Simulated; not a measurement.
# Run report: SnBi2O, single-point calculation

The run: single-point calculation of SnBi2O (R-3m, 4 atoms in the cell). Method and program: DFT, PBE, plane waves, PAW, no spin polarisation.

The structure was made by a generator, so it may or may not be a known phase.

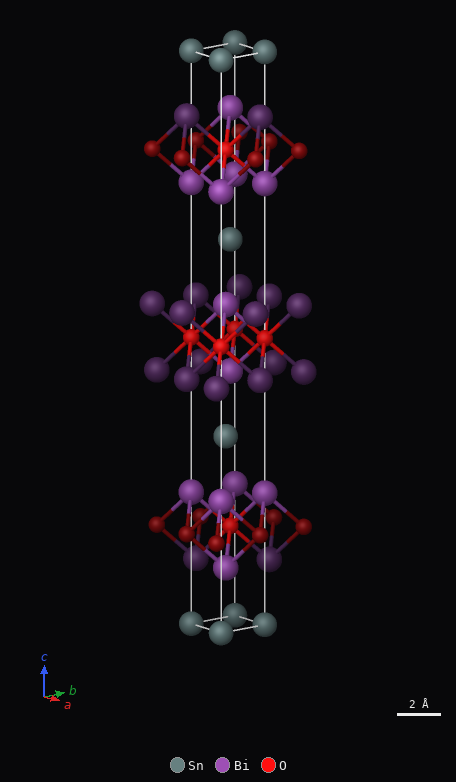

**Figure 1.** The input geometry (ball-and-stick view of the cell 3 times as large as that of the calculation, set on its symmetry axes, seen slightly off an axis; neighbours outside the cell are drawn fainter).

Input file:
```yaml
crystal:
  lattice:
    - [1.7351725307, 1.0018023277, 9.0571922348]
    - [-1.7351725307, 1.0018023277, 9.0571922348]
    - [0.0, -2.0036046554, 9.0571922348]
  atoms:
    - { symbol: Sn, position: [0.0, 0.0, 0.0] }
    - { symbol: Bi, position: [0.7702857424, 0.7702857424, 0.7702857424] }
    - { symbol: Bi, position: [0.2297142576, 0.2297142576, 0.2297142576] }
    - { symbol: O, position: [0.5, 0.5, 0.5] }
kpoints:
  mp_grid: { grid: [18, 18, 18] }
hamiltonian:
  xc: pbe
scf:
  occupations: { method: gaussian, width: 0.1 }
output:
  forces: true
  eigenvalues: true
  stress: true
accuracy: low
```

Command:
```bash
dft run input.yaml --threads 1 --pin off --max-ram 2560MiB --backend cpu --events-out ev --progress --plain --runs-dir out
```

Log:
```
basis.fft_grid_basis auto: the FFT boxes are laid along the combinations [[1, 0, -1], [0, 1, -1], [0, 0, 1]] of the cell's own vectors, 3.470, 3.470 and 9.276 Å long. The dense box has 24×24×64 points. Along the cell's own vectors, as sized, it would have 64×64×64, 7.11 times as many. Of the 12 symmetry operations that the crystal satisfies within crystal.symmetry.tolerance (time reversal apart; of a slab, those that keep its plane) the dense box along the cell's own vectors carries 12, and the one as laid loses 8 of those. basis.fft_grid_basis: typed keeps the cell's own vectors: state it where this run's energies or levels are differenced outside the engine with another run's, or held beside a run that keeps those vectors.
Engine: dft, x86_64-unknown-linux-gnu
Pseudopotentials: kind: paw
Pseudopotential: Sn, paw, valence charge 14, recommended cutoff 420 eV (normal), Sn.paw
Pseudopotential: Bi, paw, valence charge 15, recommended cutoff 420 eV (normal), Bi.paw
Pseudopotential: O, paw, valence charge 6, recommended cutoff 420 eV (normal), O.paw
Functional definition: PBE
  parameter kappa = 0.804
  parameter beta = 0.06672455060314922
  exchange = pbe_x(kappa = kappa, mu = beta*pi^2/3)
  correlation = pbe_c(beta = beta)
Crystal: 4 atoms, lattice volume = 94.465 Å³
Basis set: ecut = 420 eV, 1855 PW (Γ), FFT grids on a1−a3, a2−a3, a3, exchange–correlation on 48×48×128 points (8 copies of the dense FFT grid, shifted against one another)
Bands: 30, of which v1, the nominal top of the filled ones, is band 25 counted from 1 (24 counted from 0)
Symmetry: 12 space group operations
Space group: R-3m (ITA 166), of the structure as read, at distance tolerance 4.6e-5 Å
k-points: 580 of 5832
Non-local potential: Sn, projectors of the file, l = 0: 2, l = 1: 2, l = 2: 2, l = 3: 2
Non-local potential: Bi, projectors of the file, l = 0: 2, l = 1: 2, l = 2: 2, l = 3: 2
Non-local potential: O, projectors of the file, l = 0: 2, l = 1: 2, l = 2: 1
PAW form: soft (Blöchl's): semilocal exchange-correlation on the pseudo side does not see the compensation charge
PAW one-centre angular grid: Sn, 590 points (default); XC on 64 Gauss nodes
PAW one-centre angular grid: Bi, 590 points (default); XC on 64 Gauss nodes
PAW one-centre angular grid: O, 110 points (default); XC on 64 Gauss nodes
Initial density: superposition of atomic densities (neutral atoms: chi_scale 0, normalization atom), corrected by the library's trained network
Initial wavefunctions: pseudopotential atomic-orbital guess
Functional: x = pbe(κ = 0.804, μ = 0.2195149727645171), c = pbe(β = 0.06672455060314922)
SCF iter   1: F=—  HF=-31382.947282 eV  |F-HF|=—  |Δ(HF+E_count)|=         —  Δρ=2.16e-3  dr2=9.86e-3  ethr=1.77e-3  ⟨swp⟩=6.3  Hψ=78568  notcnv=0
preconditioner: auto → Kerker (q_TF=auto, 2.454 Å⁻¹)  [metal: Δε(μ)=0.002 eV  Ē_g=18.404 eV  σ=0.100 eV  W_gap=0.01  n_scr=30 (ndim 8)  ℏωp=27.0 eV  f_vac=0.000  D(μ)=1.77/eV (n_scr^D=4)]
SCF iter   2: F=—  HF=-31382.945820 eV  |F-HF|=—  |Δ(HF+E_count)|=   1.46e-3  Δρ=1.22e-3  dr2=3.46e-3  ethr=1.97e-5  ⟨swp⟩=2.1  Hψ=27251  notcnv=0
SCF iter   3: F=—  HF=-31382.945588 eV  |F-HF|=—  |Δ(HF+E_count)|=   2.32e-4  Δρ=3.46e-4  dr2=4.62e-4  ethr=6.92e-6  ⟨swp⟩=1.6  Hψ=17565  notcnv=0
SCF iter   4: F=—  HF=-31382.945537 eV  |F-HF|=—  |Δ(HF+E_count)|=   5.04e-5  Δρ=1.36e-4  dr2=4.78e-5  ethr=9.25e-7  ⟨swp⟩=1.8  Hψ=19464  notcnv=0
SCF iter   5: F=—  HF=-31382.945505 eV  |F-HF|=—  |Δ(HF+E_count)|=   3.22e-5  Δρ=3.93e-5  dr2=2.66e-6  ethr=9.57e-8  ⟨swp⟩=2.1  Hψ=19771  notcnv=0
SCF iter   6: F=—  HF=-31382.945505 eV  |F-HF|=—  |Δ(HF+E_count)|=   2.20e-7  Δρ=1.40e-5  dr2=6.79e-7  ethr=5.32e-9  ⟨swp⟩=2.0  Hψ=25059  notcnv=0
SCF iter   7: F=—  HF=-31382.945505 eV  |F-HF|=—  |Δ(HF+E_count)|=   9.84e-8  Δρ=4.79e-6  dr2=1.04e-7  ethr=1.36e-9  ⟨swp⟩=2.1  Hψ=21833  notcnv=0
SCF iter   8: F=-31382.945505 eV  HF=-31382.945505 eV  |F-HF|=2.77e-9  |Δ(HF+E_count)|=   1.04e-8  Δρ=1.84e-6  dr2=5.81e-9  ethr=2.00e-10  ⟨swp⟩=6.5  Hψ=69686  notcnv=0
SCF 1 converged in 8 iterations: F = -31382.945505 eV  dr2 = 5.81e-9
  greatest PAW one-centre occupation: 0.991 electrons in one spin orbital (limit 2), on the Sn atom at site 0 (counted from 0), in its partial waves of l = 2
SCF converged after 8 iterations
Free energy (F): -31382.945505 eV
Harris-Foulkes:  -31382.945505 eV  (|F-HF|=2.77e-9)
Internal energy: -31382.936645 eV  (E = F + TS)
E sigma→0 (E₀):  -31382.941075 eV
Entropy (-TS):   -0.008860 eV (-2.215 meV/atom)
Fermi energy:    11.793124 eV
--- Per-component energies (eV) ---
  E_band       = -229.092694
  E_kinetic    = 960.933557
  E_local      = -3892.026082  (includes V_loc(G=0)·N_el)
  E_nonlocal   = 1137.604633
  E_hartree    = 1501.234479
  E_xc         = -759.881602
  E_vxc        = -479.482093  (∫ρ·V_xc dr)
  E_paw        = -25617.162778  (= ΣΔE_a)
  E_vpaw       = -958.592714  (= ΣTr[D̂ρ^β])
  E_aug_tail   = 0.001464  (compensation charges beyond the density's cutoff)
  E_ewald      = -4713.640316
  E_smearing   = -0.008860  (= −TS)
  E_closure    = -0.000000  (closes the sum)
  Σ components = -31382.945505   (vs F -31382.945505, Δ=0.00e0)
--- Forces (eV/Å), atoms counted from 1 ---
  atom   1  Sn    -0.00000000     0.00000000     0.00000000
  atom   2  Bi     0.00000000    -0.00000000    -0.00053831
  atom   3  Bi     0.00000000     0.00000000     0.00053831
  atom   4  O     -0.00000000    -0.00000000     0.00000000
  max |Σ_I F_I| component: 2.31e-18 eV/Å
--- Stress (GPa, compression-positive) ---
       -0.002806       0.000000       0.000000
       -0.000000      -0.002806      -0.000000
        0.000000      -0.000000       0.003437
  P = ⅓ Tr σ = -0.0007 GPa (-0.007 kbar)
--- Band table (eV; the first three rows and the last of 580) ---
  k-point 0: bands = ["-11.7971", "-11.7854", "-11.7374", "-11.7374", "-11.7359", "-11.7359", "-11.6713", "-11.6713", "-11.6644", "-11.6644", "-9.8381", "-9.8095", "-9.8095", "-9.7627", "-9.7627", "-6.9125", "-1.1017", "-0.5875", "3.0847", "6.9678", "8.6751", "8.6751", "10.8044", "10.8130", "15.7477", "15.7477", "16.3016", "16.3016", "17.0992", "17.9440"]
  k-point 1: bands = ["-11.7945", "-11.7829", "-11.7382", "-11.7364", "-11.7328", "-11.7315", "-11.6739", "-11.6722", "-11.6675", "-11.6646", "-9.8363", "-9.8099", "-9.8064", "-9.7644", "-9.7631", "-6.8928", "-1.0553", "-0.5533", "3.1190", "7.0103", "8.5674", "8.6551", "10.7240", "10.9956", "15.2700", "15.6158", "15.8077", "16.2053", "17.0178", "17.5058"]
  k-point 2: bands = ["-11.7879", "-11.7772", "-11.7392", "-11.7371", "-11.7197", "-11.7189", "-11.6824", "-11.6751", "-11.6744", "-11.6652", "-9.8320", "-9.8098", "-9.7972", "-9.7692", "-9.7641", "-6.8357", "-0.9170", "-0.4527", "3.2230", "7.1276", "8.3107", "8.5975", "10.6170", "11.3237", "14.2378", "14.7479", "15.2707", "15.9550", "16.3308", "17.0445"]
  k-point 579: bands = ["-11.7966", "-11.7859", "-11.7376", "-11.7376", "-11.7358", "-11.7358", "-11.6705", "-11.6705", "-11.6651", "-11.6651", "-9.8380", "-9.8095", "-9.8095", "-9.7627", "-9.7627", "-6.9121", "-1.2824", "-0.3000", "2.8186", "8.0631", "8.4109", "8.6754", "8.6754", "13.8609", "14.4416", "15.6303", "15.6303", "16.5470", "16.5470", "17.7667"]
```

Key numbers:

- outcome: converged
- space group (tolerance 0.01 Å): R-3m (166)
- electrons treated: 50
- free energy: −31382.9455 eV
- Fermi energy: 11.793 eV
- gap on the k-point mesh: none (metallic)
- pressure: 0.00 GPa
- largest force (length of the vector): 0.001 eV/Å
- hardware: 1 thread of Intel Xeon (Granite Rapids), 128 GiB of memory available, shared host
- wall time: 37 s
- peak memory: 1.2 GiB

Settings chosen away from the usual ones: accuracy set to low; basis.ecutwfc removed. These settings are looser than, or depart from, a standard set-up, so the numbers are not reference values for this system. The input asks for low accuracy. Spin–orbit coupling is left out, which matters for Bi.
